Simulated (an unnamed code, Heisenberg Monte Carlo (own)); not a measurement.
## Mn2SnS4: a mean-field model with two kinds of site, by hand

Mn2SnS4 holds two kinds of magnetic site. Work out the mean-field ordering temperature by hand from the computed couplings, and check the program's value.

Program: the unnamed code. Level of theory: LDA with U = 4 eV on Mn d; plane-wave spin-polarised DFT, collinear, default PAW files, exchange couplings from one run's states. Results are calculated unless marked as measured.

In doubt: couplings from runs with rigid moments are approximate, which bears on exchange couplings and what follows from them.

## (1) Set-up

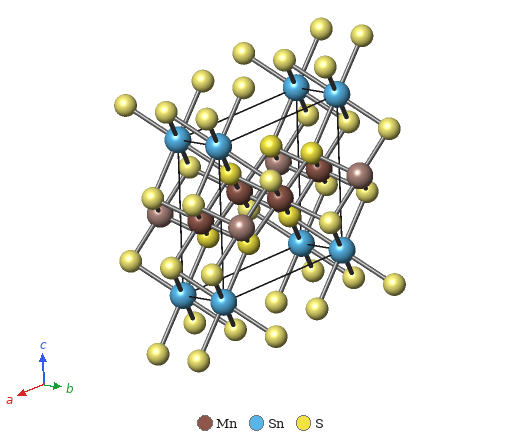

Start, viewed from a free direction; manganese brown, tin blue, sulfur yellow. Some periodic images of atoms are drawn too.

## (2) Given

The input, input.yaml:

```yaml
crystal:
  lattice:
    - [6.190609, 0.0, 0.0]
    - [0.0, 3.633654, 0.0]
    - [-1.950851, 0.0, 6.507401]
  atoms:
    - { symbol: Mn, position: [0.5, 0.0, 0.5], spin: 4.2 }
    - { symbol: Mn, position: [0.0, 0.5, 0.5], spin: 3.9 }
    - { symbol: Sn, position: [0.0, 0.0, 0.0] }
    - { symbol: S, position: [0.225117, 0.0, 0.698687] }
    - { symbol: S, position: [0.258111, 0.5, 0.284522] }
    - { symbol: S, position: [0.774883, 0.0, 0.301313] }
    - { symbol: S, position: [0.741889, 0.5, 0.715478] }
magnetization:
  spin_polarized: true
kpoints:
  mp_grid: { grid: [4, 6, 4] }
  band_path:
    path:
      - [0.0, 0.0, 0.0]
      - [0.0, 0.5, 0.0]
      - [0.0, 0.5, 0.5]
      - [0.0, 0.0, 0.5]
      - [0.0, 0.0, 0.0]
      - [-0.5, 0.0, 0.5]
      - [-0.5, 0.5, 0.5]
    npoints: 11
hamiltonian:
  xc: lda
  hubbard:
    sites: [{ species: Mn, l: d, u_eff: 4.0, starting_ns: occupation_matrices }]
    projectors: ortho-atomic
scf:
  occupations: { method: fermi_dirac, width: 0.1 }
  lower_state_search: "off"
output:
  write_bands: true
  eigenstates:
    nscf_kmesh: { grid: [6, 8, 6] }
    top_band: c68
    exchange_couplings: { magnetic: [{ species: Mn }] }
checkpoint:
  read: ground.run
```

On the command line:

```
$ dft run input.yaml --threads 4 --pin off --max-ram 8192MiB --backend cpu --events-out ev --progress --plain --runs-dir out
```

Numbers of over 12 decimals in the logs are rounded to 6 here.

What it wrote:

```text
[...]
k-point 0 ↑: bands = [... 30 lower, 4.3455, 4.8375, 6.1713, 6.2085, 6.7316, 6.9376, 7.3913, 7.5477, ... 8 higher]
  k-point 1 ↑: bands = [... 30 lower, 4.4792, 4.9835, 5.5554, 6.7221, 6.8170, 6.9398, 7.1011, 7.2747, ... 8 higher]
  k-point 2 ↑: bands = [... 30 lower, 4.5791, 5.1621, 5.3199, 6.2137, 6.7492, 6.7596, 6.9245, 8.0816, ... 8 higher]
  k-point 39 ↓: bands = [... 30 lower, 9.0738, 9.2363, 9.4432, 10.2391, 10.3131, 10.4219, 10.5791, 10.7071, ... 8 higher]
Occupation matrices written to <dir>
[key lines of the parts left out:]
SCF converged after 14 iterations
Magnetization: 8.1452 μB (38.0726 up, 29.9274 down)
Free energy (F): -17039.618336 eV
Fermi energy:    7.547851 eV
```

Run time: 16 min. Hardware: 4 threads of Arm Neoverse V2, shared host; peak memory 3.1 GiB; 62 min of CPU time.

This run about the ferromagnetic state, at constrained moments, gave the couplings below, with E = −Σ J_ij e_i·e_j over ordered pairs of unit vectors. The magnetic atoms fall into two kinds: Mn(A) (Mn1) and Mn(B) (Mn2). For one atom of each kind the table lists the shells whose term z × |J| reaches 2 % of the larger total from either end (a cut chosen so that the result stays within 4 % of the full sum); s is +1 for parallel and −1 for opposed moments in this state.

| from | to | distance (Å) | z | s | J (meV) | z s J (meV) |
| --- | --- | --- | --- | --- | --- | --- |
| Mn(A) | Mn(A) | 3.63 | 2 | +1 | 2.69 | 5.38 |
| Mn(A) | Mn(A) | 6.79 | 2 | +1 | 0.969 | 1.94 |
| Mn(A) | Mn(A) | 7.18 | 4 | +1 | -0.981 | -3.92 |
| Mn(A) | Mn(A) | 7.70 | 4 | +1 | 1.54 | 6.16 |
| Mn(A) | Mn(A) | 7.77 | 2 | +1 | 1.1 | 2.2 |
| Mn(A) | Mn(A) | 8.57 | 4 | +1 | 0.972 | 3.89 |
| Mn(A) | Mn(A) | 10.42 | 2 | +1 | 1.07 | 2.14 |
| Mn(A) | Mn(A) | 10.64 | 4 | +1 | 0.844 | 3.38 |
| Mn(A) | Mn(B) | 3.59 | 4 | +1 | 5.81 | 23.2 |
| Mn(A) | Mn(B) | 6.27 | 4 | +1 | 0.704 | 2.82 |
| Mn(A) | Mn(B) | 6.85 | 4 | +1 | 0.779 | 3.12 |
| Mn(A) | Mn(B) | 8.43 | 4 | +1 | 0.943 | 3.77 |
| Mn(A) | Mn(B) | 8.57 | 4 | +1 | 0.842 | 3.37 |
| Mn(B) | Mn(A) | 3.59 | 4 | +1 | 5.81 | 23.2 |
| Mn(B) | Mn(A) | 6.27 | 4 | +1 | 0.704 | 2.82 |
| Mn(B) | Mn(A) | 6.85 | 4 | +1 | 0.779 | 3.12 |
| Mn(B) | Mn(A) | 8.43 | 4 | +1 | 0.943 | 3.77 |
| Mn(B) | Mn(A) | 8.57 | 4 | +1 | 0.842 | 3.37 |
| Mn(B) | Mn(B) | 3.63 | 2 | +1 | 4.88 | 9.76 |
| Mn(B) | Mn(B) | 6.19 | 2 | +1 | 1.13 | 2.26 |
| Mn(B) | Mn(B) | 6.79 | 2 | +1 | 0.889 | 1.78 |
| Mn(B) | Mn(B) | 7.18 | 4 | +1 | 4.74 | 19.0 |
| Mn(B) | Mn(B) | 7.27 | 2 | +1 | 3.14 | 6.28 |
| Mn(B) | Mn(B) | 7.70 | 4 | +1 | 1.49 | 5.96 |

## (3) The molecular fields

Let m_A and m_B be the thermal means along each atom's own direction. Each pair counts twice, so an atom of kind a feels h_a = 2 Σ_b M_ab m_b, with M_ab the sum of z s J from a to the atoms of kind b. For classical unit spins m_a ≈ h_a/(3 k_BT) near the transition, so order sets in where k_BT = (2/3) λ, with λ the largest eigenvalue of M.

| M (meV) | to Mn(A) | to Mn(B) |
| --- | --- | --- |
| from Mn(A) | 21.16 | 36.31 |
| from Mn(B) | 36.31 | 45.00 |

λ = (M_AA + M_BB)/2 + √[((M_AA − M_BB)/2)² + M_AB M_BA] = 33.08 + √[(-11.92)² + 1319] = 71.3 meV, so T = 2 × 71.30 / (3 × 0.08617) = 552 K. The program, with all shells, gives 561 K.

## (4) What came out

| Item | Value |
| --- | --- |
| largest eigenvalue of M | 71.3 meV |
| mean-field temperature by hand | 552 K |
| mean-field temperature of the program | 561 K |

**Reading.** The 2 × 2 matrix gives a mean-field temperature of 552 K, 1.7 % from the program's value. The eigenvector has m_B/m_A = 1.4: just below the transition Mn(B) carries the larger order. With fluctuations the other estimates are 475 K by Tyablikov, 451 K by Monte Carlo (own code), smoothed heat-capacity peak and 498 K by its susceptibility peak.

**Limits.** On simple test lattices, Monte Carlo cells of this size put the heat-capacity peak about 5 % under the transition. Couplings at another state differ pair by pair by 41 % of their summed size (both at rigid moments); this tests the other formula, not the couplings tabled. In sibling runs with other settings (the kind of rotation and strain; 7 of 7 at rigid moments) the mean-field temperature, where this order stays the lowest by its couplings, runs from 477 to 530 K. This exercise is set only for crystals whose listed pairs give the program's mean-field value within 4 %, so that agreement is no test of the method. Temperatures are for classical spins of fixed length. The cell is a computed entry of a database, at its computed volume; whether it is the phase that this substance takes at low temperature was not checked, so the results belong to this structure alone. The program's own search for lower states was off in the run that this rests on. This state has no gap, for one spin at least. Whether the real crystal is a metal was not checked: correlation or a distortion that this level or cell lacks can open a gap in such compounds, and a U can create order in a metal.

[Logs and program files are shortened in this print: banners, set-up blocks, solver, clock and traceback lines can be left out without a mark of their own.]

[Logs are printed without paths, hosts, clocks, repeated set-up lines and the standing remarks that a program may print on its own settings, such as how far it seeks lower states.]

[Hosts, paths, dates, database ids (printed as entryN), source tags and the programs' standing remarks are cut or masked in the printed files.]

[Where a cell is said to come from a database of computed structures, the database is the Materials Project.]
